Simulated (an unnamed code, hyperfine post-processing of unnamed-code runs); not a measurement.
# LiMnP2O7: paramagnetic NMR shifts, part 2 of 2

How far does Mn shift the 7Li, 31P and 17O resonances of LiMnP2O7 at 320 K?

DFT, PBEsol+U, plane-wave PAW, default files, collinear spin, scalar-relativistic.

So far: The structure; All moments parallel; Spin flips.

## Step 3: Spin flips (continued)

The parallel state has -18962.3831 eV at zero smearing. Each flip reverses one ion with all its periodic images. It gives an energy and, by half the change of the contact field, the share of that set of ions in each shift at 320 K (ppm; atoms of one site can get unlike shares):

```tsv
atom reversed	energy (eV)	change (meV)	Li	P(1)	P(2)	O(1)	O(2)	O(3)	O(4)
Mn1	-18962.3927	-9.6	-60 / 127	3460 / 4440	3030 / 3360	-2150 / 325	-2310 / 277	961 / 9710	-2170 / 254
```

In mean-field theory Θ = ΔE (S + 1) / (6 S k_B): Θ = -28 K. Couplings between an ion and its own images are missing, and in this cell images lie no farther than 1.2 times the shortest distance between magnetic ions, so couplings that may matter are lost and this Θ is not relied on. Θ = 0 is used for the shifts.

## Step 4: Cost against result

Spin transfer to the ligands hangs on how far the functional delocalises the open shell, so other levels show how much the fields depend on it.

Contact fields (T) with all moments parallel; times on 4 threads of Arm Neoverse V1, shared host. Each level takes the cutoff that its files ask for.

```tsv
level	moment (μB)	time	Li	P(1)	P(2)	O(1)	O(2)	O(3)
PBEsol +U Mn 5 eV	8.00	96 s	0.0159	1.88	1.52	-0.434	-0.485	2.54
r2SCAN	8.00	2.8 min	0.0189	1.64	1.38	0.600	0.810	3.64
LDA +U Mn 3 eV	8.00	83 s	0.0239	1.58	1.31	-0.355	-0.408	2.84
```

## Step 5: Shifts at temperature

The shift is δ = B · g μB (S + 1) / (3 k_B (T − Θ)) with g = 2; at 320 K and Θ = 0 K one tesla gives 4198 ppm. The anisotropy is a sum over point dipoles on the Mn ions, scaled alike; on atoms bound to Mn, spin in their own p shell adds an anisotropy that this leaves out.

```tsv
site	nucleus	δ_iso (ppm)	with the calculated Θ	reduced anisotropy (ppm)	asymmetry
Li	7Li	67	61	1260	0.04
P(1)	31P	7910	7280	-710	0.34
P(2)	31P	6400	5880	-673	0.33
O(1)	17O	-1820	-1680	3990	0.09
O(2)	17O	-2040	-1870	4290	0.09
O(3)	17O	10700	9820	2220	0.77
O(4)	17O	-1920	-1760	4050	0.09
O(5)	17O	-762	-701	4420	0.09
O(6)	17O	11	11	547	0.41
O(7)	17O	463	426	517	0.49
```

The reduced anisotropy is δ_zz − δ_iso, with zz the principal value farthest from δ_iso. The Weiss constant adds its own doubt: exchange couplings from semilocal functionals with a U can miss even their sign, and a Θ lower by 100 K would lower every shift by 24 %.

7Li MAS at 9.4 T (155.6 MHz), 20 kHz, 320 K; contact and dipolar shift alone, no orbital or quadrupolar part; lines under 1.5 % of the strongest are left out. NMR lines, with heights relative to the strongest:

```tsv
position (ppm)	label	intensity
-833.4	Li -7	3.1
-704.8	Li -6	11
-576.2	Li -5	45
-447.7	Li -4	100
-319.1	Li -3	84
-190.5	Li -2	57
-61.9	Li -1	21
66.6	Li centre	30
195.2	Li +1	37
323.8	Li +2	33
452.4	Li +3	22
580.9	Li +4	31
709.5	Li +5	16
838.1	Li +6	30
966.6	Li +7	28
1095.2	Li +8	21
1223.8	Li +9	12
1352.4	Li +10	5.5
1480.9	Li +11	2.1
```

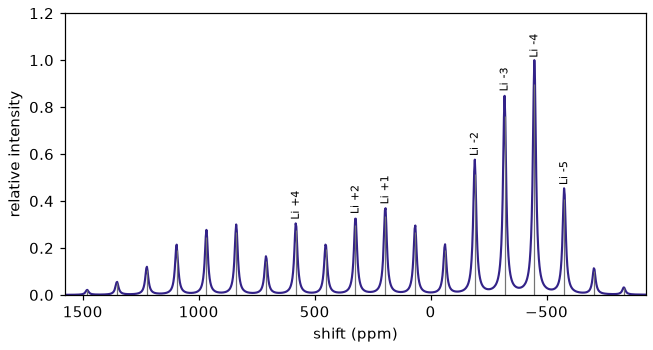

The NMR spectrum, broadened with Lorentzians of width 16 ppm; bars mark the lines.

31P MAS at 9.4 T (162.2 MHz), 20 kHz, 320 K; contact and dipolar shift alone, no orbital or quadrupolar part; lines under 1.5 % of the strongest are left out. NMR lines, with heights relative to the strongest:

```tsv
position (ppm)	label	intensity
5655.3	P(2) -6	4.9
5778.6	P(2) -5	14
5901.9	P(2) -4	30
6025.3	P(2) -3	40
6148.6	P(2) -2	44
6271.9	P(2) -1	22
6395.3	P(2) centre	56
6518.6	P(2) +1	81
6641.9	P(2) +2	100
6765.2	P(2) +3	40
6888.6	P(2) +4	11
7011.9	P(2) +5	2.6
7044.3	P(1) -7	2.0
7167.6	P(1) -6	6.6
7290.9	P(1) -5	17
7414.3	P(1) -4	33
7537.6	P(1) -3	39
7660.9	P(1) -2	38
7784.3	P(1) -1	25
7907.6	P(1) centre	52
8030.9	P(1) +1	72
8154.3	P(1) +2	100
8277.6	P(1) +3	47
8400.9	P(1) +4	14
8524.3	P(1) +5	3.6
```

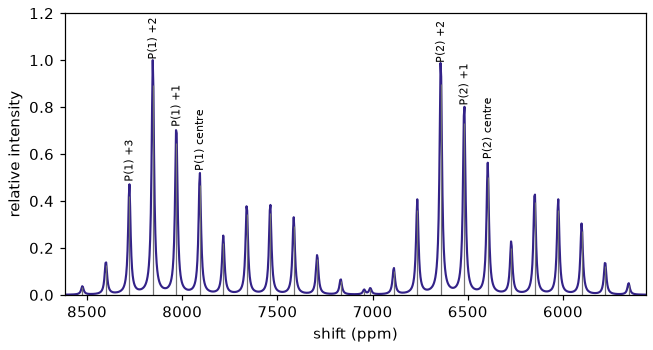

The NMR spectrum, broadened with Lorentzians of width 15 ppm; bars mark the lines.

## Step 6: What came out

| Item | Value |
| --- | --- |
| spin of Mn | 2.00 |
| Weiss constant, mean field (rough, not used) | -28 K |
| 7Li contact shift at 320 K, Θ = 0 K | 67 ppm |
| 31P contact shift at 320 K, Θ = 0 K | 7910, 6400 ppm |
| 17O contact shift at 320 K, Θ = 0 K | -1820, -2040, 10700, -1920, -762, 11, 463 ppm |

**Reading.** At 320 K the Mn moments shift 7Li on Li by 67 ppm, 31P on P(1) by 7910 ppm, 31P on P(2) by 6400 ppm, 17O on O(1) by -1820 ppm, 17O on O(2) by -2040 ppm and 17O on O(3) by 10700 ppm, scaled with a pure Curie law. No measured Weiss constant is at hand, and the one from single flips is too rough to scale with, so the shifts are given for a pure Curie law; each 30 K of Θ would move them by about 9 %. The calculated Θ of -28 K would multiply them by 0.92. Over the levels shown that keep the moment, the field at Li runs from 0.0159 T (PBEsol +U Mn 5 eV) to 0.0239 T (LDA +U Mn 3 eV); among the sites in the table it changes sign at O(1) and O(2). On O(1) and O(2) the levels differ even in sign, so neither size nor sign of that shift is settled. 1 further run of this session (trial settings, or flips that did not finish) is not shown. All this holds only well above the ordering temperature and the strongest exchange, neither of which is computed. The orbital (chemical) shift and the pseudocontact shift from g anisotropy are not included. For anions bound to the magnetic ion the point-dipole anisotropy lacks the spin in their own p orbitals, and their lines are broad and relax fast. On O(1), O(2), O(4), O(5), O(6) and O(7) total and valence fields differ by over a quarter of the total (by up to 102 times the total); that core part hangs on the functional and on the program's treatment of the cores, and where it exceeds the total neither size nor sign of the shift is settled. The dipole sum is for a spherical crystallite; bulk susceptibility, which broadens real lines, and quadrupolar couplings are left out.

[Logs are printed without paths, hosts, clocks, repeated set-up lines and the standing remarks that a program may print on its own settings, such as how far it seeks lower states.]

[Hosts, paths, dates, database ids (printed as entryN), source tags and the programs' standing remarks are cut or masked in the printed files.]
